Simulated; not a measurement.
**Pt$_{12}$CO: a changed input and its effect**

System: Pt$_{12}$CO (slab, 14 atoms in the cell).
Method of run 1: DFT PBE+D3(BJ), scalar-relativistic, plane waves, PAW, PAW set soft_1, no spin polarisation.

The structure derives from an entry of the Crystallography Open Database. Text and figures count atoms from 1; the logs count them from 0 in places.

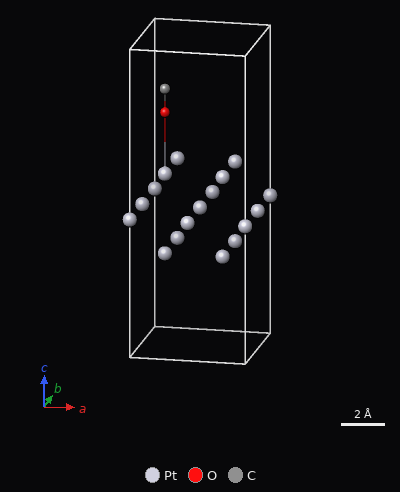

**Figure 1.** The structure (ball-and-stick view of the cell of the calculation, with the vacuum cut short, seen slightly off an axis).

Input file, run 1:
```yaml
crystal:
  lattice:
    - [5.5555401168, 0.0, 0.0]
    - [0.0, 5.5555401168, 0.0]
    - [0.0, 0.0, 22.6346889238]
  atoms:
    - { symbol: Pt, position: [0.25, 0.25, 0.1767199016] }
    - { symbol: Pt, position: [0.25, 0.75, 0.1767199016] }
    - { symbol: Pt, position: [0.75, 0.25, 0.1767199016] }
    - { symbol: Pt, position: [0.75, 0.75, 0.1767199016] }
    - { symbol: Pt, position: [0.0, 0.0, 0.2625429564] }
    - { symbol: Pt, position: [0.0, 0.5, 0.2625429564] }
    - { symbol: Pt, position: [0.5, 0.0, 0.2625429564] }
    - { symbol: Pt, position: [0.5, 0.5, 0.2625429564] }
    - { symbol: Pt, position: [0.25, 0.25, 0.3483453627] }
    - { symbol: Pt, position: [0.25, 0.75, 0.3483453627] }
    - { symbol: Pt, position: [0.75, 0.25, 0.3483453627] }
    - { symbol: Pt, position: [0.75, 0.75, 0.3483453627] }
    - { symbol: O, position: [0.25, 0.25, 0.480885289] }
    - { symbol: C, position: [0.25, 0.25, 0.5316922607] }
basis:
  ecutwfc: 420
kpoints:
  mp_grid: { grid: [5, 5, 1] }
hamiltonian:
  xc: pbe
  pseudopotentials: { kind: paw, paw: { folder: soft_1 } }
  dispersion: d3bj
scf:
  occupations: { method: gaussian, width: 0.1 }
output:
  forces: true
  eigenvalues: true
efield:
  axis: 3
  dipole_correction: true
  ramp_width: 0.04
```

Launched with:
```bash
dft run input.yaml --threads 4 --pin off --max-ram 12288MiB --backend cpu --events-out ev --progress --plain --runs-dir out
```

Hardware: 4 threads of Arm Neoverse V2, 24 GiB of memory available, shared host.

Output, shortened to warnings, some set-up lines, iterations and results (run 1):
```
Basis set: ecut = 420 eV, 13655 PW (Γ), exchange–correlation on 80×80×320 points (8 copies of the dense FFT grid, shifted against one another)
Symmetry: 8 space group operations
k-points: 6 of 25
Initial density: superposition of atomic densities (neutral atoms: chi_scale 0, normalization atom)
[...]
SCF iter   1: F=—  HF=-151116.657374 eV  |F-HF|=—  |Δ(HF+E_count)|=         —  Δρ=5.19e-2  dr2=1.94e1  ethr=3.10e-3  p=-0.000 e·Å  D=-5.71e-6 V/Å  ΔV_dip=0.00 eV  …
SCF iter   2: F=—  HF=-151116.661081 eV  |F-HF|=—  |Δ(HF+E_count)|=   3.71e-3  Δρ=5.17e-2  dr2=1.93e1  ethr=3.10e-3  p=0.212 e·Å  D=5.49e-2 V/Å  ΔV_dip=-1.24 eV  …
SCF iter   3: F=—  HF=-151112.640961 eV  |F-HF|=—  |Δ(HF+E_count)|=    4.02e0  Δρ=2.13e-2  dr2=3.61e0  ethr=3.10e-3  p=-0.139 e·Å  D=-3.59e-2 V/Å  ΔV_dip=0.81 eV  …
SCF iter   4: F=—  HF=-151111.966869 eV  |F-HF|=—  |Δ(HF+E_count)|=   6.74e-1  Δρ=6.23e-3  dr2=4.17e-1  ethr=1.60e-3  p=0.016 e·Å  D=4.21e-3 V/Å  ΔV_dip=-0.10 eV  …
SCF iter   5: F=—  HF=-151111.951047 eV  |F-HF|=—  |Δ(HF+E_count)|=   1.58e-2  Δρ=3.02e-3  dr2=2.64e-1  ethr=1.84e-4  p=0.015 e·Å  D=3.94e-3 V/Å  ΔV_dip=-0.09 eV  …
SCF iter   6: F=—  HF=-151111.939961 eV  |F-HF|=—  |Δ(HF+E_count)|=   1.11e-2  Δρ=2.02e-3  dr2=5.77e-2  ethr=1.17e-4  p=0.021 e·Å  D=5.42e-3 V/Å  ΔV_dip=-0.12 eV  …
SCF iter   7: F=—  HF=-151111.937509 eV  |F-HF|=—  |Δ(HF+E_count)|=   2.45e-3  Δρ=6.88e-4  dr2=5.79e-3  ethr=2.55e-5  p=0.009 e·Å  D=2.42e-3 V/Å  ΔV_dip=-0.05 eV  …
SCF iter   8: F=—  HF=-151111.937169 eV  |F-HF|=—  |Δ(HF+E_count)|=   3.40e-4  Δρ=1.37e-4  dr2=9.12e-5  ethr=2.56e-6  p=0.015 e·Å  D=3.95e-3 V/Å  ΔV_dip=-0.09 eV  …
SCF iter   9: F=—  HF=-151111.936843 eV  |F-HF|=—  |Δ(HF+E_count)|=   3.26e-4  Δρ=5.13e-5  dr2=3.74e-5  ethr=4.03e-8  p=0.016 e·Å  D=4.17e-3 V/Å  ΔV_dip=-0.09 eV  …
SCF iter  10: F=—  HF=-151111.936842 eV  |F-HF|=—  |Δ(HF+E_count)|=   1.30e-6  Δρ=1.82e-5  dr2=4.67e-6  ethr=1.66e-8  p=0.016 e·Å  D=4.18e-3 V/Å  ΔV_dip=-0.09 eV  …
SCF iter  11: F=—  HF=-151111.936842 eV  |F-HF|=—  |Δ(HF+E_count)|=   5.15e-7  Δρ=5.48e-6  dr2=2.44e-7  ethr=2.07e-9  p=0.016 e·Å  D=4.14e-3 V/Å  ΔV_dip=-0.09 eV  …
SCF iter  12: F=-151111.936842 eV  HF=-151111.936842 eV  |F-HF|=5.38e-8  |Δ(HF+E_count)|=   1.25e-7  Δρ=1.52e-6  dr2=2.31e-8  ethr=4.42e-11  p=0.016 e·Å  D=4.15e-3 V/Å  …
SCF 1 converged in 12 iterations: F = -151111.936842 eV  dr2 = 2.31e-8
SCF converged after 12 iterations
Free energy (F): -151111.936842 eV
Harris-Foulkes:  -151111.936842 eV  (|F-HF|=5.38e-8)
Internal energy: -151111.825362 eV  (E = F + TS)
E sigma→0 (E₀):  -151111.881102 eV
Entropy (-TS):   -0.111480 eV (-7.963 meV/atom)
Fermi energy:    2.184164 eV
Dipole field:    D = 0.004120 V/Å  (p = 0.015907 e·Å, saw-weighted, corrected)
Work function:   Φ+ = 5.6118 eV   Φ− = 5.7051 eV
Levels:          The Fermi level and band energies are counted from a zero that moves with the ramp; work functions are not
--- Per-component energies (eV) ---
  E_band       = -6097.149605
  E_kinetic    = 7393.778906
  E_local      = -307759.378129  (includes V_loc(G=0)·N_el)
  E_nonlocal   = 2527.229553
  E_hartree    = 149491.286169
  E_xc         = -2888.936035
  E_vxc        = -3381.013582  (∫ρ·V_xc dr)
  E_paw        = -114068.864115  (= ΣΔE_a)
  E_vpaw       = -3862.108152  (= ΣTr[D̂ρ^β])
  E_aug_tail   = 0.014512  (compensation charges beyond the density's cutoff)
  E_efield     = 0.000033  (sawtooth field / dipole correction)
  E_vefield    = 1.709589  (∫n·V_field dr)
  E_ewald      = 114198.951237
  E_disp       = -5.907493  (pairwise vdW)
  E_smearing   = -0.111480  (= −TS)
  E_closure    = -0.000000  (closes the sum)
  Σ components = -151111.936842   (vs F -151111.936842, Δ=0.00e0)
--- Forces (eV/Å), atoms counted from 1 ---
  atom   1  Pt    -0.00000000     0.00000000    -0.00593623
  atom   2  Pt    -0.00000000     0.00000000     0.01159709
  atom   3  Pt    -0.00000000     0.00000000     0.01159709
  atom   4  Pt     0.00000000     0.00000000    -0.00837346
  atom   5  Pt     0.00448120     0.00448120    -0.00771338
  atom   6  Pt     0.00448120    -0.00448120    -0.00771338
  atom   7  Pt    -0.00448120     0.00448120    -0.00771338
  atom   8  Pt    -0.00448120    -0.00448120    -0.00771338
  atom   9  Pt     0.00000000     0.00000000    -0.07970114
  atom  10  Pt     0.00000000     0.00000000    -0.00933549
  atom  11  Pt    -0.00000000     0.00000000    -0.00933549
  atom  12  Pt    -0.00000000     0.00000000     0.00654491
  atom  13  O      0.00000000     0.00000000     1.61654270
  atom  14  C     -0.00000000     0.00000000    -1.50268754
  max |Σ_I F_I| component: 5.89e-5 eV/Å
```

For run 2 the input was changed thus:
```diff
-    - { symbol: O, position: [0.25, 0.25, 0.480885289] }
-    - { symbol: C, position: [0.25, 0.25, 0.5316922607] }
+    - { symbol: O, position: [0.25, 0.3333333333, 0.480885289] }
+    - { symbol: C, position: [0.25, 0.3333333333, 0.5316922607] }
```

Predict how the results change.

With the same functional and potentials, run 2 lies 0.13 meV per atom lower. The number of SCF iterations is the same. The irreducible k-points go from 6 to 9.

Output, shortened to warnings, some set-up lines, iterations and results (run 2):
```
Basis set: ecut = 420 eV, 13655 PW (Γ), exchange–correlation on 80×80×320 points (8 copies of the dense FFT grid, shifted against one another)
Symmetry: 2 space group operations
k-points: 9 of 25 (time reversal used)
[...]
SCF iter   1: F=—  HF=-151116.664800 eV  |F-HF|=—  |Δ(HF+E_count)|=         —  Δρ=5.19e-2  dr2=1.95e1  ethr=3.10e-3  p=-0.000 e·Å  D=-5.71e-6 V/Å  ΔV_dip=0.00 eV  …
SCF iter   2: F=—  HF=-151116.679437 eV  |F-HF|=—  |Δ(HF+E_count)|=   1.46e-2  Δρ=5.19e-2  dr2=1.94e1  ethr=3.10e-3  p=0.205 e·Å  D=5.31e-2 V/Å  ΔV_dip=-1.20 eV  …
SCF iter   3: F=—  HF=-151112.649599 eV  |F-HF|=—  |Δ(HF+E_count)|=    4.03e0  Δρ=2.14e-2  dr2=3.65e0  ethr=3.10e-3  p=-0.143 e·Å  D=-3.71e-2 V/Å  ΔV_dip=0.84 eV  …
SCF iter   4: F=—  HF=-151111.968186 eV  |F-HF|=—  |Δ(HF+E_count)|=   6.81e-1  Δρ=6.23e-3  dr2=4.17e-1  ethr=1.61e-3  p=0.012 e·Å  D=3.16e-3 V/Å  ΔV_dip=-0.07 eV  …
SCF iter   5: F=—  HF=-151111.953055 eV  |F-HF|=—  |Δ(HF+E_count)|=   1.51e-2  Δρ=3.02e-3  dr2=2.66e-1  ethr=1.85e-4  p=0.012 e·Å  D=3.11e-3 V/Å  ΔV_dip=-0.07 eV  …
SCF iter   6: F=—  HF=-151111.941823 eV  |F-HF|=—  |Δ(HF+E_count)|=   1.12e-2  Δρ=2.03e-3  dr2=5.84e-2  ethr=1.18e-4  p=0.018 e·Å  D=4.58e-3 V/Å  ΔV_dip=-0.10 eV  …
SCF iter   7: F=—  HF=-151111.939318 eV  |F-HF|=—  |Δ(HF+E_count)|=   2.50e-3  Δρ=6.83e-4  dr2=5.76e-3  ethr=2.58e-5  p=0.006 e·Å  D=1.54e-3 V/Å  ΔV_dip=-0.03 eV  …
SCF iter   8: F=—  HF=-151111.938939 eV  |F-HF|=—  |Δ(HF+E_count)|=   3.80e-4  Δρ=1.37e-4  dr2=9.35e-5  ethr=2.55e-6  p=0.012 e·Å  D=3.10e-3 V/Å  ΔV_dip=-0.07 eV  …
SCF iter   9: F=—  HF=-151111.938625 eV  |F-HF|=—  |Δ(HF+E_count)|=   3.14e-4  Δρ=5.25e-5  dr2=4.16e-5  ethr=4.14e-8  p=0.013 e·Å  D=3.31e-3 V/Å  ΔV_dip=-0.07 eV  …
SCF iter  10: F=—  HF=-151111.938624 eV  |F-HF|=—  |Δ(HF+E_count)|=   1.58e-6  Δρ=1.95e-5  dr2=5.46e-6  ethr=1.84e-8  p=0.013 e·Å  D=3.32e-3 V/Å  ΔV_dip=-0.08 eV  …
SCF iter  11: F=—  HF=-151111.938624 eV  |F-HF|=—  |Δ(HF+E_count)|=   5.30e-7  Δρ=5.60e-6  dr2=2.46e-7  ethr=2.42e-9  p=0.013 e·Å  D=3.29e-3 V/Å  ΔV_dip=-0.07 eV  …
SCF iter  12: F=-151111.938624 eV  HF=-151111.938624 eV  |F-HF|=5.79e-8  |Δ(HF+E_count)|=   1.45e-7  Δρ=1.55e-6  dr2=2.50e-8  ethr=4.42e-11  p=0.013 e·Å  D=3.29e-3 V/Å  …
SCF 1 converged in 12 iterations: F = -151111.938624 eV  dr2 = 2.50e-8
SCF converged after 12 iterations
Free energy (F): -151111.938624 eV
Harris-Foulkes:  -151111.938624 eV  (|F-HF|=5.79e-8)
Internal energy: -151111.827218 eV  (E = F + TS)
E sigma→0 (E₀):  -151111.882921 eV
Entropy (-TS):   -0.111406 eV (-7.958 meV/atom)
Fermi energy:    2.176501 eV
Dipole field:    D = 0.003264 V/Å  (p = 0.012603 e·Å, saw-weighted, corrected)
Work function:   Φ+ = 5.6309 eV   Φ− = 5.7048 eV
Levels:          The Fermi level and band energies are counted from a zero that moves with the ramp; work functions are not
--- Per-component energies (eV) ---
  E_band       = -6098.616573
  E_kinetic    = 7393.775933
  E_local      = -307756.840704  (includes V_loc(G=0)·N_el)
  E_nonlocal   = 2527.224375
  E_hartree    = 149489.464232
  E_xc         = -2888.933858
  E_vxc        = -3381.009230  (∫ρ·V_xc dr)
  E_paw        = -114068.863241  (= ΣΔE_a)
  E_vpaw       = -3862.110453  (= ΣTr[D̂ρ^β])
  E_aug_tail   = 0.014527  (compensation charges beyond the density's cutoff)
  E_efield     = 0.000021  (sawtooth field / dipole correction)
  E_vefield    = 1.354501  (∫n·V_field dr)
  E_ewald      = 114198.239207
  E_disp       = -5.907710  (pairwise vdW)
  E_smearing   = -0.111406  (= −TS)
  E_closure    = -0.000000  (closes the sum)
  Σ components = -151111.938624   (vs F -151111.938624, Δ=0.00e0)
--- Forces (eV/Å), atoms counted from 1 ---
  atom   1  Pt     0.00000000     0.00459073    -0.00480654
  atom   2  Pt     0.00000000    -0.00464990     0.00975583
  atom   3  Pt     0.00000000     0.00275703     0.01075719
  atom   4  Pt     0.00000000     0.00091814    -0.00561505
  atom   5  Pt     0.00592078     0.00564354    -0.00883921
  atom   6  Pt     0.00202229    -0.00205912    -0.00443858
  atom   7  Pt    -0.00592078     0.00564354    -0.00883921
  atom   8  Pt    -0.00202229    -0.00205912    -0.00443858
  atom   9  Pt     0.00000000    -0.03626007    -0.07505929
  atom  10  Pt     0.00000000     0.01907125    -0.01527569
  atom  11  Pt     0.00000000     0.00105206    -0.00735929
  atom  12  Pt     0.00000000    -0.00136230     0.00604512
  atom  13  O      0.00000000     0.01027845     1.60931546
  atom  14  C      0.00000000    -0.00355904    -1.50113774
  max |Σ_I F_I| component: 6.44e-5 eV/Å
```

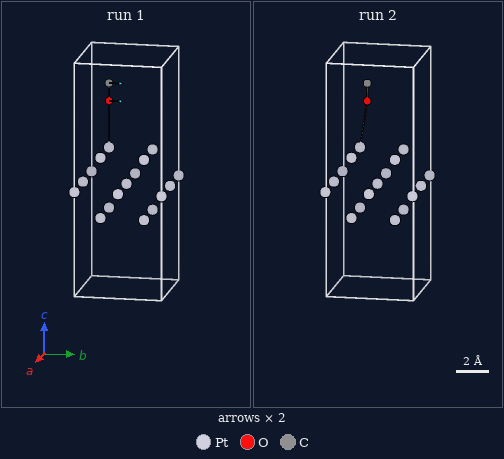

**Figure 2.** The two input geometries at one scale (ball-and-stick view of the cell of the calculation, with the vacuum cut short, seen slightly off an axis). The teal arrows on the first give the shifts of the atoms relative to the cell, magnified 2 times. The largest moves, 0.46 Å, are those of O and C atoms. Largest moves by element: O 0.46 Å, C 0.46 Å. Pt stays in place. The cell doesn't change. Among the contacts that change: O–Pt 3.000 → 3.036 Å.

The two runs side by side:

| quantity | run 1 | run 2 |
| --- | --- | --- |
| outcome | converged | converged |
| free energy per atom (eV) | −10793.7098 | −10793.7099 |
| energy per atom, smearing taken to zero (eV) | −10793.7058 | −10793.7059 |
| gap on the mesh (eV) | 0.00 | 0.00 |
| work function (eV) | 5.61 | 5.63 |
| largest force (eV/Å) | 1.617 | 1.609 |
| SCF iterations | 12 | 12 |
| irreducible k-points | 6 | 9 |
| plane waves at Γ | 13655 | 13655 |
| wall time (shared host) | 24 s | 30 s |

For both runs: Spin–orbit coupling is left out, which matters for Pt.
